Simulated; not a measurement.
# BaTe: Seebeck coefficient of holes and electrons

BaTe in the cubic space group Pm3̄m, a = 4.124 Å. The bands were computed in the unnamed code with LDA on 16 × 16 × 16 k-points. The curves assume rigid bands and one relaxation time τ for all carriers.

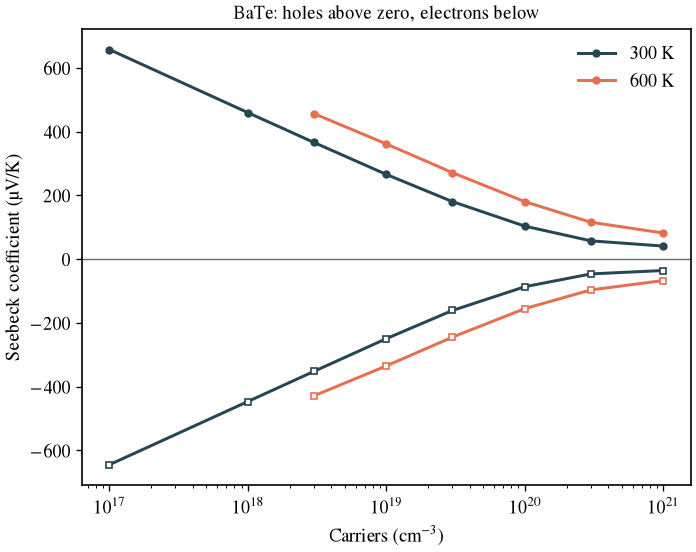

## Read from the plot

1. Which carriers give the larger |S| at 300 K and 10²⁰ cm⁻³?
2. What is S of holes at 10¹⁹ cm⁻³ and 300 K?
3. What does heating to 600 K do to it?
4. Why does |S| fall with doping?

## Answers

1. Holes: 104 µV/K against 86 µV/K.
2. About 266 µV/K.
3. |S| rises to 362 µV/K.
4. More carriers bring the Fermi level closer to the band of the holes or into it, so that each carries less energy relative to the Fermi level.

Points at which carriers of both signs conduct are left out, since they hang on the gap, which LDA underestimates as a rule. Spin–orbit coupling is left out; it would split the bands at the edges, which can change the curves for holes most. BaTe normally takes another structure (Fm3̄m).

Wall times in the study that this comes from, which may hold more runs than are used here (unnamed code, LDA, BaTe, 2 atoms, cutoff 420 eV), all on 4 threads of Intel Xeon Platinum 8488C (Sapphire Rapids), shared host:

| run | k-mesh | dense mesh | wall time |
| --- | --- | --- | --- |
| SCF | 4×4×4 | – | 5.9 s |
| SCF | 8×8×8 | – | 1.4 s |
| SCF, dense-mesh levels and bands, from a saved state | 8×8×8 | 16×16×16 | 3.1 s |
| SCF and states at listed k-points, from a saved state | 8×8×8 | – | 2.7 s |

Each time is that of one step. Some steps read the files of earlier runs, which need not all be listed here.
